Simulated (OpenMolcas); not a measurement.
# Run report: Mn⁴⁺, multiconfigurational calculation

- system: Mn⁴⁺, among 6 point charges of −2.2 e at 1.96 Å, octahedron (Oh), whose field is part of the energies.
- method: state-averaged SS-CASPT2, IPEA shift 0.25, imaginary shift 0.1 hartree, closed shells 3s 3p correlated, active space 3 electrons in the shell 3d, basis ANO-RCC-VDZP, DKH2 scalar Hamiltonian, spin-orbit coupling by RASSI with atomic mean-field integrals (OpenMolcas)

**Log (extracts)**
```
--- CASPT2 ---
Orbital specifications:
      -----------------------

      Symmetry species                           1   2
                                                ag  au
      Frozen orbitals                            2   3
      Inactive orbitals                          1   3
      Active orbitals                            5   0
      Secondary orbitals                         7  13
      Deleted orbitals                           0   0
      Number of basis functions                 15  19
Type of calculation                        SS-CASPT2
      Fock operator                              state-specific
      IPEA shift                                 0.25
      Real shift                                 0.00
      Imaginary shift                            0.10
      The input orbitals will be transformed to quasi-canonical
Reference energy:       -1167.8266403404
      E2 (Non-variational):      -0.2282277429
      Shift correction:          -0.0000531708
      E2 (Variational):          -0.2282809136
      Total energy:           -1168.0549212541
      Residual norm:              0.0000001458
      Reference weight:           0.96770
      Contributions to the CASPT2 correlation energy
      Active & Virtual Only:         -0.0117949368
      One Inactive Excited:          -0.0997804389
      Two Inactive Excited:          -0.1166523671
Reference energy:       -1167.8127120015
      E2 (Non-variational):      -0.2297466709
      Shift correction:          -0.0000547457
      E2 (Variational):          -0.2298014166
      Total energy:           -1168.0425134181
      Residual norm:              0.0000002318
      Reference weight:           0.96717
      Contributions to the CASPT2 correlation energy
      Active & Virtual Only:         -0.0118517618
      One Inactive Excited:          -0.1005210502
      Two Inactive Excited:          -0.1173738589
::    CASPT2 Root  1     Total energy:  -1168.05492125
::    CASPT2 Root  2     Total energy:  -1168.04251342
::    CASPT2 Root  3     Total energy:  -1168.04251011
::    CASPT2 Root  4     Total energy:  -1168.04041909
::    CASPT2 Root  5     Total energy:  -1168.03216055
::    CASPT2 Root  6     Total energy:  -1168.03030115
::    CASPT2 Root  7     Total energy:  -1168.03030956
::    CASPT2 Root  8     Total energy:  -1167.96177557
::    CASPT2 Root  9     Total energy:  -1167.96177883
::    CASPT2 Root 10     Total energy:  -1167.96223195
--- CASPT2 ---
Orbital specifications:
      -----------------------

      Symmetry species                           1   2
                                                ag  au
      Frozen orbitals                            2   3
      Inactive orbitals                          1   3
      Active orbitals                            5   0
      Secondary orbitals                         7  13
      Deleted orbitals                           0   0
      Number of basis functions                 15  19
Type of calculation                        SS-CASPT2
      Fock operator                              state-specific
      IPEA shift                                 0.25
      Real shift                                 0.00
      Imaginary shift                            0.10
      The input orbitals will be transformed to quasi-canonical
Reference energy:       -1167.7249553275
      E2 (Non-variational):      -0.2383659895
      Shift correction:          -0.0000629821
      E2 (Variational):          -0.2384289716
      Total energy:           -1167.9633842991
      Residual norm:              0.0000000993
      Reference weight:           0.96500
      Contributions to the CASPT2 correlation energy
      Active & Virtual Only:         -0.0140990035
      One Inactive Excited:          -0.1049802352
      Two Inactive Excited:          -0.1192867508
Reference energy:       -1167.7249553275
      E2 (Non-variational):      -0.2381347741
      Shift correction:          -0.0000627988
      E2 (Variational):          -0.2381975729
      Total energy:           -1167.9631529005
      Residual norm:              0.0000000981
      Reference weight:           0.96507
      Contributions to the CASPT2 correlation energy
      Active & Virtual Only:         -0.0140993305
      One Inactive Excited:          -0.1047506938
      Two Inactive Excited:          -0.1192847498
::    CASPT2 Root  1     Total energy:  -1167.96338430
::    CASPT2 Root  2     Total energy:  -1167.96315290
::    CASPT2 Root  3     Total energy:  -1167.96123239
::    CASPT2 Root  4     Total energy:  -1167.96122676
::    CASPT2 Root  5     Total energy:  -1167.96122043
::    CASPT2 Root  6     Total energy:  -1167.96015511
::    CASPT2 Root  7     Total energy:  -1167.95461593
::    CASPT2 Root  8     Total energy:  -1167.95442540
::    CASPT2 Root  9     Total energy:  -1167.95461131
::    CASPT2 Root 10     Total energy:  -1167.93306213
::    CASPT2 Root 11     Total energy:  -1167.93331710
::    CASPT2 Root 12     Total energy:  -1167.93339132
::    CASPT2 Root 13     Total energy:  -1167.93018188
::    CASPT2 Root 14     Total energy:  -1167.93017726
::    CASPT2 Root 15     Total energy:  -1167.93017093
::    CASPT2 Root 16     Total energy:  -1167.92475146
::    CASPT2 Root 17     Total energy:  -1167.92493052
::    CASPT2 Root 18     Total energy:  -1167.91875301
::    CASPT2 Root 19     Total energy:  -1167.91912309
::    CASPT2 Root 20     Total energy:  -1167.91918702
::    CASPT2 Root 21     Total energy:  -1167.91529486
::    CASPT2 Root 22     Total energy:  -1167.91525738
::    CASPT2 Root 23     Total energy:  -1167.91547600
::    CASPT2 Root 24     Total energy:  -1167.91595011
::    CASPT2 Root 25     Total energy:  -1167.91663945
::    CASPT2 Root 26     Total energy:  -1167.91664909
::    CASPT2 Root 27     Total energy:  -1167.90401952
::    CASPT2 Root 28     Total energy:  -1167.90400203
::    CASPT2 Root 29     Total energy:  -1167.85075671
::    CASPT2 Root 30     Total energy:  -1167.84839113
```

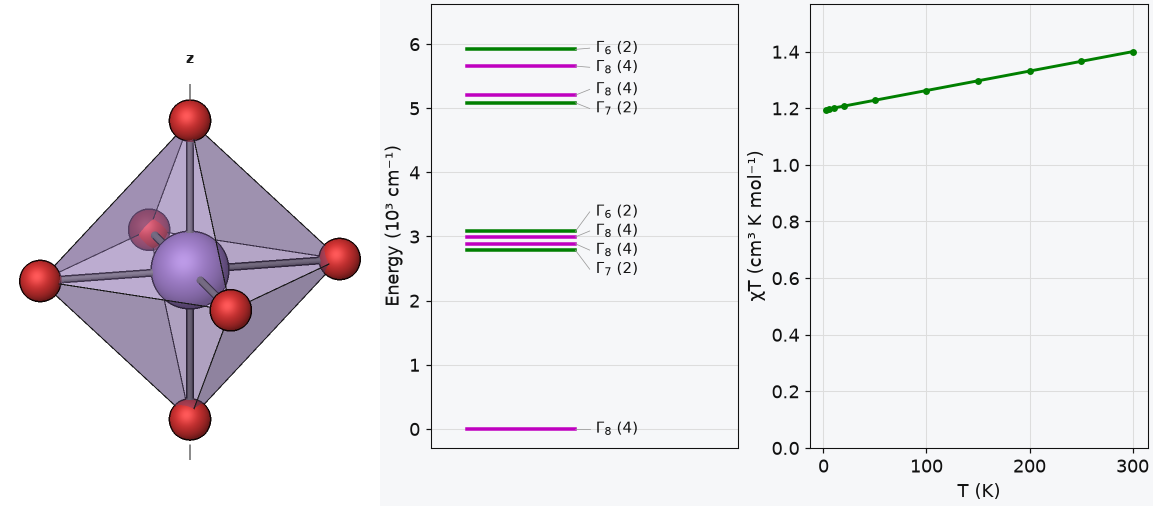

Figure 1. Mn⁴⁺ (3d³) among 6 point charges of −2.2 e at 1.96 Å, arranged as: octahedron (Oh), with its levels and susceptibility. Labels give the representation in O, Td, D4 or D3 as the site allows (double group for half-integer spin) where it could be assigned and, in brackets, the degeneracy; spin-free states, where drawn, share the zero of the spin-orbit levels. Powder susceptibility by Van Vleck's formula. The ground level is Γ₈, 4-fold degenerate, 100 % from states of spin multiplicity 4. The next level lies at 2,790 cm⁻¹ (Γ₇). χT is 1.20 cm³ K mol⁻¹ at 2 K and 1.40 at 300 K, an effective moment of 3.35 μB.

**The input**
```
&GATEWAY
Coord
1

Mn 0.0 0.0 0.0
Basis=ANO-RCC-VDZP
Group=XYZ
NoMove
AngMom=0.0 0.0 0.0
AMFI
XField
3 Angstrom 0
1.960000 0.000000 0.000000 -2.200000
0.000000 1.960000 0.000000 -2.200000
0.000000 0.000000 1.960000 -2.200000
&SEWARD
&RASSCF
FileOrb=start.orb
Symmetry=1
Spin=4
nActEl=3 0 0
Inactive=3 6
Ras2=5 0
CIRoot=10 10 1
SDav=10
CIMx=300
Iter=120 100
PrWF=0.3
OrbListing=Nothing
MaxOrb=0
>>> COPY $Project.JobIph JOB001
&RASSCF
FileOrb=start.orb
Symmetry=1
Spin=2
nActEl=3 0 0
Inactive=3 6
Ras2=5 0
CIRoot=40 40 1
SDav=40
CIMx=300
Iter=120 100
PrWF=0.3
OrbListing=Nothing
MaxOrb=0
>>> COPY $Project.JobIph JOB002
&RASSI
NrOfJobIphs=2 10 40
1 2 3 4 5 6 7 8 9 10
1 2 3 4 5 6 7 8 9 10 11 12 13 14 15 16 17 18 19 20 21 22 23 24 25 26 27
28 29 30 31 32 33 34 35 36 37 38 39 40
IphNames
JOB001
JOB002
EJob
SpinOrbit
DIPRint=1.0
SOCoupling=1000.0
Subsets=2
Property=9
'ANGMOM' 1 'ANGMOM' 2 'ANGMOM' 3 'MLTPL  1' 1 'MLTPL  1' 2 'MLTPL  1' 3
'AMFI' 1 'AMFI' 2 'AMFI' 3
SOProperty=3
'ANGMOM' 1 'ANGMOM' 2 'ANGMOM' 3
>>> COPY JOB001 $Project.JobIph
&CASPT2
Multistate=10 1 2 3 4 5 6 7 8 9 10
NoMult
Frozen=2 3
IPEA=0.25
Imaginary=0.1
MaxIter=60
WThr=0.0 0.3 0.05
PrWF=0.5
NoMix
>>> COPY JOB002 $Project.JobIph
&CASPT2
Multistate=40 1 2 3 4 5 6 7 8 9 10 11 12 13 14 15 16 17 18 19 20 21 22
23 24 25 26 27 28 29 30 31 32 33 34 35 36 37 38 39 40
NoMult
Frozen=2 3
IPEA=0.25
Imaginary=0.1
MaxIter=60
WThr=0.0 0.3 0.05
PrWF=0.5
NoMix
```

The file start.orb holds starting orbitals from an earlier step. A driver script formed the levels outside the program, from RASSI's spin-orbit matrix and the CASPT2 energies (for multi-state variants, the effective Hamiltonian), averaged over the components of each term or state. The log and the time are those of the CASPT2 step.

Command:
```bash
OMP_NUM_THREADS=1 MOLCAS_MEM=1689 MOLCAS_PROJECT=a pymolcas a.inp > a.log  # once for each step of the input, in one work folder
```

**Key numbers**

```tsv
quantity	value
outcome	converged; degenerate states are split by up to 460 cm⁻¹
energy of the lowest spin-free term	−1168.05492 hartree
energy of the lowest spin-orbit level	−1168.05549 hartree
CASPT2 correlation energy	−0.2283 hartree
largest spread among components of a term	459.7 cm⁻¹
lowest reference weight	0.960
hardware	1 thread of Arm Neoverse V1, 24 GiB of memory available, shared host
wall time	3.5 s
```

**Remarks**

The components of ⁴T2, which symmetry makes degenerate, are split by 460 cm⁻¹ in CASPT2, and those of 6 more by over 50 cm⁻¹. This is an artefact; the levels of such states rest on averages and are uncertain by about as much. Limits: point charges lack covalency, field too small at true ligand charges.
